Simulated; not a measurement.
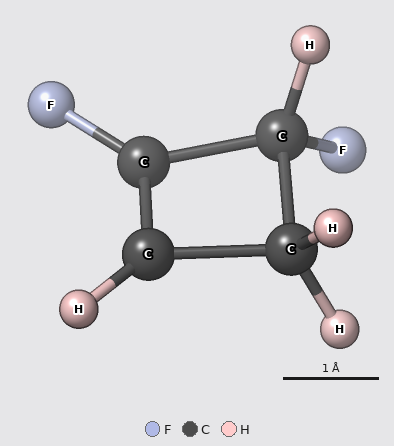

**Figure 1.** The starting structure (ball-and-stick view, seen at a tilt). Bond lengths as drawn: C–C 1.33 to 1.55 Å, C–F 1.32 to 1.37 Å and C–H 1.08 to 1.09 Å.

## C4H4F2: molecular dynamics

C4H4F2, SMILES FC1=CCC1F, computed with RKS r2SCAN-d3bjatm/def2-SVP.

The geometry comes from this level: PBE0-D4/def2-TZVP. Figures and captions count atoms from 1; the log counts them from 0 in places.

The input
```yaml
crystal:
  periodic: [false, false, false]
  atoms:
    - {symbol: F, position_ang: [2.232380, 0.344084, -0.828730]}
    - {symbol: C, position_ang: [1.049374, 0.050892, -0.327155]}
    - {symbol: C, position_ang: [0.556461, -0.993138, 0.329510]}
    - {symbol: C, position_ang: [-0.812775, -0.349776, 0.439815]}
    - {symbol: C, position_ang: [-0.232043, 0.808460, -0.416677]}
    - {symbol: F, position_ang: [-0.259289, 2.051218, 0.166683]}
    - {symbol: H, position_ang: [0.945235, -1.955363, 0.631114]}
    - {symbol: H, position_ang: [-1.088909, -0.013520, 1.440369]}
    - {symbol: H, position_ang: [-1.645630, -0.892627, -0.013606]}
    - {symbol: H, position_ang: [-0.661706, 0.898669, -1.418325]}
basis:
  gaussian: {orbitals: def2-SVP}
hamiltonian: {xc: {name: r2SCAN}, dispersion: d3bjatm}
md: {timestep: 2 fs, n_steps: 20, ensemble: nvt_langevin, temperature: 500, initial_velocities: maxwell_boltzmann, friction: 0.01, seed: 878}
```

Run on 4 threads of Arm Neoverse V2, 23 GiB of memory available, shared host.

Launched with:
```bash
dft run in.yaml --threads 4 --pin off --events-out ev --progress --plain --max-ram 10444MiB
```

Output
```
Functional definition: r2SCAN
  name "r2SCAN"
  cite "Furness, Kaplan, Ning, Perdew & Sun, J. Phys. Chem. Lett. 11, 8208 (2020) doi:10.1021/acs.jpclett.0c02405"
  cite "Furness, Kaplan, Ning, Perdew & Sun, J. Phys. Chem. Lett. 11, 9248 (2020) doi:10.1021/acs.jpclett.0c03077"
  parent r2scan
  parameter k0 = 0.174
  parameter k1 = 0.065
  parameter a1 = 4.9479
  exchange = r2scan_x(k0 = k0, k1 = k1, a1 = a1)
  correlation = r2scan_c
1160 factors; their error is unknown
mean field evaluation 1: about -9626.9656 eV, gradient 4.9e1 eV
mean field evaluation 2: about -9621.1469 eV, gradient 6.8e1 eV
mean field evaluation 4: about -9632.8466 eV, gradient 4.2e0 eV
mean field evaluation 8: about -9632.8941 eV, gradient 1.7e-1 eV
mean field evaluation 16: about -9632.8034 eV, gradient 1.1e-3 eV
mean field -9632.80342442 eV, -353.9989964989 hartree, gradient 1.6e-5 eV, S^2 0.000000; 0 other end points of the search recorded, 0 dependent functions left out
the calculation of the forces begins
reference -9632.80343183 eV, -353.9989967712 hartree; 23, 23 occupied and 81, 81 virtual orbitals, 1160 factors
md step     0: t =     0.00 fs  T =   450.0 K  F+E_penalty+E_count = -9632.85233761 eV  E_kin = 0.581670 eV  (31 SCF iters)
these checks for a lower state are left out or cut short: starts, cluster_reference, orbital_swaps, neighbouring_geometries, increment
1160 factors; their error is unknown
mean field -9632.68929322 eV, -353.9948022544 hartree, gradient 2.2e-5 eV, S^2 0.000000; 0 other end points of the search recorded, 0 dependent functions left out
[... from here on the field's lines of each further geometry are left out, up to the last ...]
md step     1: t =     2.00 fs  T =   322.8 K  F+E_penalty+E_count = -9632.73849842 eV  E_kin = 0.417208 eV  (30 SCF iters, 3 dispersion substeps)
md step     2: t =     4.00 fs  T =   218.4 K  F+E_penalty+E_count = -9632.61072619 eV  E_kin = 0.282364 eV  (31 SCF iters, 3 dispersion substeps)
md step     3: t =     6.00 fs  T =   137.9 K  F+E_penalty+E_count = -9632.48271018 eV  E_kin = 0.178206 eV  (31 SCF iters, 3 dispersion substeps)
md step     4: t =     8.00 fs  T =   174.3 K  F+E_penalty+E_count = -9632.51674846 eV  E_kin = 0.225254 eV  (31 SCF iters, 3 dispersion substeps)
md step     5: t =    10.00 fs  T =   215.8 K  F+E_penalty+E_count = -9632.60108845 eV  E_kin = 0.278976 eV  (32 SCF iters, 3 dispersion substeps)
md step     6: t =    12.00 fs  T =   249.2 K  F+E_penalty+E_count = -9632.61961622 eV  E_kin = 0.322073 eV  (32 SCF iters, 3 dispersion substeps)
md step     7: t =    14.00 fs  T =   245.2 K  F+E_penalty+E_count = -9632.65100461 eV  E_kin = 0.316909 eV  (32 SCF iters, 3 dispersion substeps)
md step     8: t =    16.00 fs  T =   242.0 K  F+E_penalty+E_count = -9632.62495033 eV  E_kin = 0.312805 eV  (32 SCF iters, 3 dispersion substeps)
md step     9: t =    18.00 fs  T =   241.7 K  F+E_penalty+E_count = -9632.61257828 eV  E_kin = 0.312407 eV  (33 SCF iters, 3 dispersion substeps)
md step    10: t =    20.00 fs  T =   257.5 K  F+E_penalty+E_count = -9632.66647250 eV  E_kin = 0.332868 eV  (33 SCF iters, 3 dispersion substeps)
md step    11: t =    22.00 fs  T =   286.2 K  F+E_penalty+E_count = -9632.66374850 eV  E_kin = 0.370004 eV  (32 SCF iters, 3 dispersion substeps)
md step    12: t =    24.00 fs  T =   306.9 K  F+E_penalty+E_count = -9632.64553342 eV  E_kin = 0.396701 eV  (32 SCF iters, 3 dispersion substeps)
md step    13: t =    26.00 fs  T =   273.5 K  F+E_penalty+E_count = -9632.58589408 eV  E_kin = 0.353518 eV  (32 SCF iters, 3 dispersion substeps)
md step    14: t =    28.00 fs  T =   262.0 K  F+E_penalty+E_count = -9632.54916633 eV  E_kin = 0.338701 eV  (31 SCF iters, 3 dispersion substeps)
md step    15: t =    30.00 fs  T =   300.2 K  F+E_penalty+E_count = -9632.55111795 eV  E_kin = 0.388028 eV  (32 SCF iters, 3 dispersion substeps)
md step    16: t =    32.00 fs  T =   287.3 K  F+E_penalty+E_count = -9632.52906100 eV  E_kin = 0.371319 eV  (31 SCF iters, 3 dispersion substeps)
md step    17: t =    34.00 fs  T =   306.8 K  F+E_penalty+E_count = -9632.57238613 eV  E_kin = 0.396535 eV  (32 SCF iters, 3 dispersion substeps)
md step    18: t =    36.00 fs  T =   337.3 K  F+E_penalty+E_count = -9632.57812444 eV  E_kin = 0.435963 eV  (32 SCF iters, 3 dispersion substeps)
md step    19: t =    38.00 fs  T =   266.5 K  F+E_penalty+E_count = -9632.54499942 eV  E_kin = 0.344456 eV  (51 SCF iters, 3 dispersion substeps)
the calculation of the forces begins
reference -9632.48155141 eV, -353.9871678837 hartree; 23, 23 occupied and 81, 81 virtual orbitals, 1160 factors
1160 factors; their error is unknown
mean field evaluation 192: about -9632.4815 eV, gradient 3.4e-3 eV
mean field -9632.48154398 eV, -353.9871676107 hartree, gradient 2.0e-5 eV, S^2 0.000000; 1 other end points of the search recorded, 0 dependent functions left out
the calculation of the forces begins
reference -9632.48155141 eV, -353.9871678837 hartree; 23, 23 occupied and 81, 81 virtual orbitals, 1160 factors
md step    20: t =    40.00 fs  T =   268.0 K  F+E_penalty+E_count = -9632.53039934 eV  E_kin = 0.346394 eV  (52 SCF iters, 3 dispersion substeps)
```

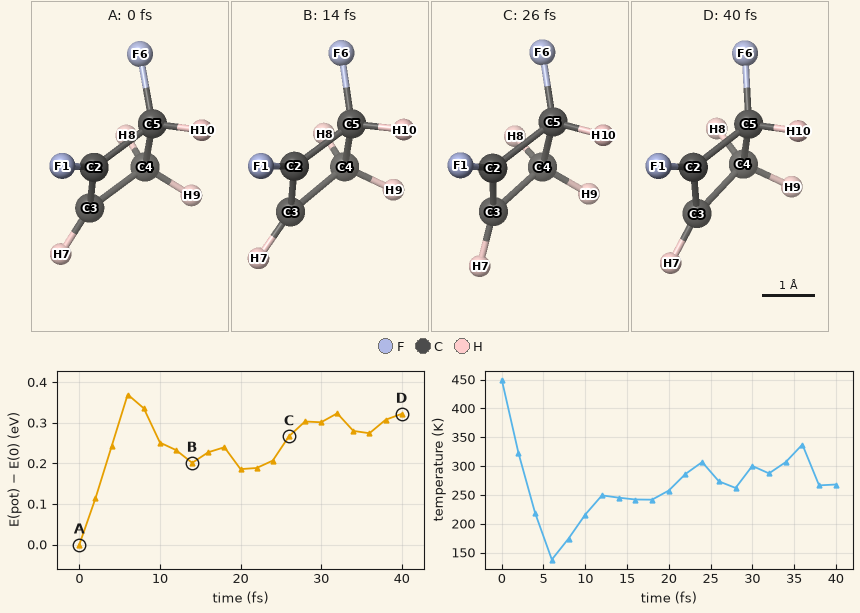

**Figure 2.** Frames of the molecular dynamics (ball-and-stick, seen at a tilt) above the curves, on which the letters mark them. The trajectory kept here has 21 frames over 40 fs. The temperature starts at 450 K, ranges from 138 to 450 K and averages 287 K over the second half. The potential energy ends 0.322 eV above its first value. After an unweighted best fit of the last frame on the first, the root-mean-square displacement is 0.14 Å.

```
Total energy: -9632.53040677 eV, -353.9889632852 hartree
Atom 0 at     2.311941     0.137466    -0.787391 Å, force    -1.379197    -0.113489     0.330715 eV/Å
Atom 1 at     1.062846    -0.040443    -0.304908 Å, force     0.324581    -1.585148     0.786207 eV/Å
Atom 2 at     0.392963    -1.104484     0.247726 Å, force     1.106149     1.324855     0.351830 eV/Å
Atom 3 at    -0.862087    -0.240511     0.568020 Å, force     0.916548    -0.308980     0.338359 eV/Å
Atom 4 at    -0.152499     0.782695    -0.334726 Å, force    -1.161477     1.674705    -0.804931 eV/Å
Atom 5 at    -0.194704     2.087767     0.085653 Å, force     0.566964     0.409393     0.661580 eV/Å
Atom 6 at     0.745142    -2.118914     0.438012 Å, force    -0.361206    -0.241785     0.036326 eV/Å
Atom 7 at    -0.945859     0.220438     1.613373 Å, force     0.169283    -0.877454    -1.070503 eV/Å
Atom 8 at    -1.832906    -0.635983     0.214713 Å, force     0.102394     0.158978     0.094709 eV/Å
Atom 9 at    -0.588487     0.861096    -1.327639 Å, force    -0.284039    -0.441076    -0.724293 eV/Å
Dipole moment:    -0.240677    -0.342739    -0.008172 e Å
```

Trajectory as extended XYZ (Å, eV, eV/Å), 10 of the 21 frames kept, from step=0 to step=20
```
10
Properties=species:S:1:pos:R:3:forces:R:3 step=0 time_fs=0.0 energy=-9632.85234 temperature=450.0
F     2.2324    0.3441   -0.8287    0.2276   0.0568  -0.1006
C     1.0494    0.0509   -0.3272    0.3008   0.4857  -0.2964
C     0.5565   -0.9931    0.3295   -0.2840  -0.4037   0.2739
C    -0.8128   -0.3498    0.4398    0.1293  -0.0411  -0.1001
C    -0.2320    0.8085   -0.4167    0.0084   0.1932   0.2254
F    -0.2593    2.0512    0.1667    0.0037   0.1226   0.0617
H     0.9452   -1.9554    0.6311    0.1487  -0.3636   0.1141
H    -1.0889   -0.0135    1.4404   -0.0954   0.1461   0.3178
H    -1.6456   -0.8926   -0.0136   -0.2906  -0.1889  -0.1268
H    -0.6617    0.8987   -1.4183   -0.1485  -0.0070  -0.3689
10
Properties=species:S:1:pos:R:3:forces:R:3 step=2 time_fs=4.0 energy=-9632.61073 temperature=218.4
F     2.2134    0.3195   -0.8107    3.4387   0.9838  -1.4310
C     1.0919    0.0626   -0.3260   -4.2745  -0.7352   1.2065
C     0.5690   -1.0072    0.2902   -0.7570   0.2295   0.9416
C    -0.8402   -0.3418    0.4505    1.2789   0.1823  -0.4409
C    -0.2368    0.8035   -0.3925    0.3337   0.3364  -1.2201
F    -0.2513    2.0670    0.1450   -0.0922   0.0615   0.2861
H     1.0170   -1.9313    0.6505   -0.1328  -0.3268  -0.0903
H    -1.1264    0.0875    1.4167    0.0758  -0.3614   0.4059
H    -1.6936   -0.8207   -0.0393   -0.1662  -0.3056   0.0575
H    -0.6966    0.8846   -1.4105    0.2955  -0.0646   0.2847
10
Properties=species:S:1:pos:R:3:forces:R:3 step=4 time_fs=8.0 energy=-9632.51675 temperature=174.3
F     2.2176    0.2973   -0.8007    2.8534   0.9286  -1.1881
C     1.0813    0.0561   -0.3157   -3.4079  -0.4412   0.5834
C     0.5674   -1.0248    0.2723   -0.9205  -0.2055   1.5637
C    -0.8463   -0.3288    0.4563    0.1133  -0.2463  -0.2297
C    -0.2418    0.7950   -0.3846    0.5125   0.9607  -1.2249
F    -0.2453    2.0795    0.1229   -0.0697  -0.1148   0.4340
H     1.0638   -1.9430    0.6373   -0.5431   0.0952  -0.2781
H    -1.1634    0.1297    1.4257    0.4509  -0.7301  -0.1082
H    -1.7504   -0.7783   -0.0475    0.7327  -0.0203   0.4965
H    -0.7156    0.8942   -1.3837    0.2784  -0.2263  -0.0486
10
Properties=species:S:1:pos:R:3:forces:R:3 step=7 time_fs=14.0 energy=-9632.65100 temperature=245.2
F     2.2417    0.2800   -0.8070   -1.2214   0.0828   0.4819
C     1.0017    0.0371   -0.2912    2.7921  -0.0616  -1.4180
C     0.5332   -1.0577    0.2924   -0.8872   0.3104   0.5977
C    -0.8404   -0.3205    0.4557    0.3845  -0.5645   0.2090
C    -0.2376    0.7998   -0.3956   -0.7277   1.2075  -0.6372
F    -0.2430    2.0888    0.1067    0.0331  -0.2366   0.3441
H     1.0243   -2.0045    0.5441   -0.4809  -0.0010   0.0164
H    -1.0519    0.0787    1.4417   -0.0745  -0.0636   0.6669
H    -1.7459   -0.7510    0.0254   -0.2155  -0.4327  -0.0784
H    -0.7459    0.8852   -1.3746    0.3975  -0.2407  -0.1824
10
Properties=species:S:1:pos:R:3:forces:R:3 step=9 time_fs=18.0 energy=-9632.61258 temperature=241.7
F     2.2439    0.2644   -0.8033   -1.5599  -0.0389   0.5493
C     0.9852    0.0223   -0.2939    3.2566  -0.7154  -1.0040
C     0.5030   -1.0757    0.3142    0.2090   0.5716  -0.6968
C    -0.8172   -0.3173    0.4548   -1.6610  -0.8552   2.0943
C    -0.2373    0.8162   -0.4046   -0.5407   0.4413  -0.2030
F    -0.2375    2.0951    0.1018   -0.0050  -0.2020   0.1482
H     0.9308   -2.0892    0.4789   -0.5567   0.6686   0.1008
H    -0.9614    0.0301    1.5348   -0.1608  -0.2715  -1.1769
H    -1.7643   -0.8180    0.0830    0.7497   0.4275   0.2745
H    -0.7289    0.8551   -1.3942    0.2690  -0.0260  -0.0863
10
Properties=species:S:1:pos:R:3:forces:R:3 step=11 time_fs=22.0 energy=-9632.66375 temperature=286.2
F     2.2439    0.2476   -0.7947   -0.6657  -0.0069   0.1587
C     1.0156    0.0071   -0.3051    0.8346  -1.1455   0.0580
C     0.4755   -1.0840    0.3236    0.4661   2.2265  -1.6973
C    -0.8097   -0.3173    0.4769   -0.0049  -0.1110   0.4860
C    -0.2406    0.8282   -0.4135    0.7396  -0.8858   0.9524
F    -0.2310    2.0958    0.1015   -0.1185  -0.0738  -0.1151
H     0.7347   -2.1195    0.4381    0.3148  -0.5063   0.3205
H    -0.8981    0.0044    1.5006   -0.4723   0.5095   0.7898
H    -1.7077   -0.8223    0.1691   -0.9228  -0.2727  -0.4159
H    -0.6885    0.8093   -1.4043   -0.1709   0.2662  -0.5373
10
Properties=species:S:1:pos:R:3:forces:R:3 step=13 time_fs=26.0 energy=-9632.58589 temperature=273.5
F     2.2426    0.2276   -0.7931    0.9873   0.0220  -0.4457
C     1.0640   -0.0228   -0.3151   -2.1888  -0.1717   0.6676
C     0.4530   -1.0712    0.3102    0.7406  -0.6814  -1.0023
C    -0.8048   -0.3164    0.5062   -1.4282   0.3199   0.1176
C    -0.2390    0.8318   -0.4042    1.0484  -1.5811  -0.2790
F    -0.2210    2.0950    0.1029   -0.1535   0.0205  -0.2018
H     0.5607   -2.1807    0.4429    0.5585   1.0645   0.0378
H    -0.8834    0.0439    1.5447   -0.3693   0.0908  -0.0067
H    -1.7561   -0.8382    0.1941    0.5449   0.5344   0.1677
H    -0.6653    0.7885   -1.4578    0.2601   0.3821   0.9449
10
Properties=species:S:1:pos:R:3:forces:R:3 step=16 time_fs=32.0 energy=-9632.52906 temperature=287.3
F     2.2717    0.1941   -0.7930    0.3181  -0.4081  -0.2134
C     1.0805   -0.0717   -0.3181   -1.2713   2.6059  -0.3622
C     0.4298   -1.0585    0.2617   -0.9194  -0.9313   1.0874
C    -0.8281   -0.2998    0.5536    0.7413   1.2383  -1.0330
C    -0.2096    0.8034   -0.3794    1.0033  -0.1500   0.7856
F    -0.2114    2.0912    0.1028    0.2242  -0.0891   0.1227
H     0.4953   -2.0884    0.4638    0.9560  -1.6238   0.2324
H    -0.9610    0.1261    1.5485    0.2077  -0.0748   0.4737
H    -1.7499   -0.7500    0.2345   -0.8853  -0.3707  -0.3915
H    -0.6230    0.8552   -1.3782   -0.3746  -0.1964  -0.7017
10
Properties=species:S:1:pos:R:3:forces:R:3 step=18 time_fs=36.0 energy=-9632.57812 temperature=337.3
F     2.2938    0.1660   -0.7920   -0.8345  -0.3909   0.1619
C     1.0682   -0.0636   -0.3130    0.1007   1.4694  -0.3287
C     0.4060   -1.0695    0.2430    0.1127  -2.7721   1.8337
C    -0.8439   -0.2664    0.5699   -0.2460  -0.3728  -1.4177
C    -0.1803    0.7786   -0.3496   -0.8592   1.6808  -1.7172
F    -0.2045    2.0900    0.0953    0.4878  -0.1304   0.4488
H     0.6270   -2.1549    0.4709   -0.0541   1.1042  -0.3300
H    -0.9790    0.1895    1.5535    0.2984  -0.2746   0.4670
H    -1.8186   -0.7093    0.2277    0.5462   0.3559   0.1159
H    -0.6495    0.8887   -1.3826    0.4480  -0.6695   0.7662
10
Properties=species:S:1:pos:R:3:forces:R:3 step=20 time_fs=40.0 energy=-9632.53040 temperature=268.0
F     2.3119    0.1375   -0.7874   -1.3792  -0.1135   0.3307
C     1.0628   -0.0404   -0.3049    0.3246  -1.5851   0.7862
C     0.3930   -1.1045    0.2477    1.1061   1.3249   0.3518
C    -0.8621   -0.2405    0.5680    0.9165  -0.3090   0.3384
C    -0.1525    0.7827   -0.3347   -1.1615   1.6747  -0.8049
F    -0.1947    2.0878    0.0857    0.5670   0.4094   0.6616
H     0.7451   -2.1189    0.4380   -0.3612  -0.2418   0.0363
H    -0.9459    0.2204    1.6134    0.1693  -0.8775  -1.0705
H    -1.8329   -0.6360    0.2147    0.1024   0.1590   0.0947
H    -0.5885    0.8611   -1.3276   -0.2840  -0.4411  -0.7243
```

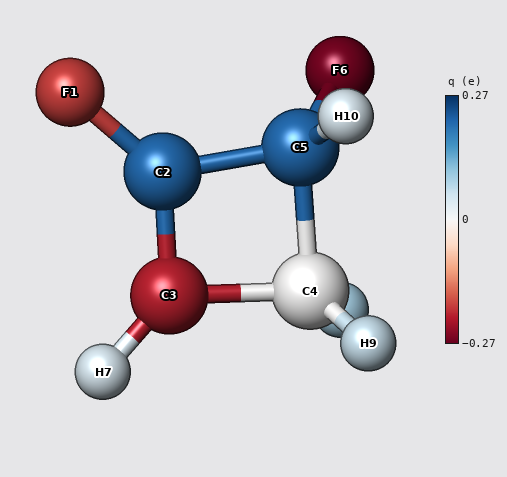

**Figure 3.** Mulliken charges, as the colour of each atom (ball-and-stick view, seen at a tilt; atoms are numbered from 1 in the order of the input). By element: F −0.26 to −0.18, C −0.21 to +0.21 and H +0.04 to +0.09 e.

Summary

```csv
quantity,value
outcome,finished
mean temperature over the second half,287 K
trajectory,"20 steps, 40 fs"
ensemble,nvt_langevin
temperature in the input,500 K
time step,2 fs
potential energy (last step),−9632.5304 eV
mean-field energy (last step),−9632.4816 eV
dispersion energy (last step),−0.0489 eV
SCF solution under orbital rotations (last step),stable
largest force (length of the vector) (last step),2.191 eV/Å
dipole moment (last step),2.01 D
wall time,32 s (CPU time 2 min)
peak memory,0.43 GiB
```

Notes

So short a trajectory is not equilibrated. The logged temperature at the start can lie below the typed one, since it is counted over all degrees of freedom. The mean temperature stays far from the 500 K of the thermostat over the second half: the run isn't equilibrated.
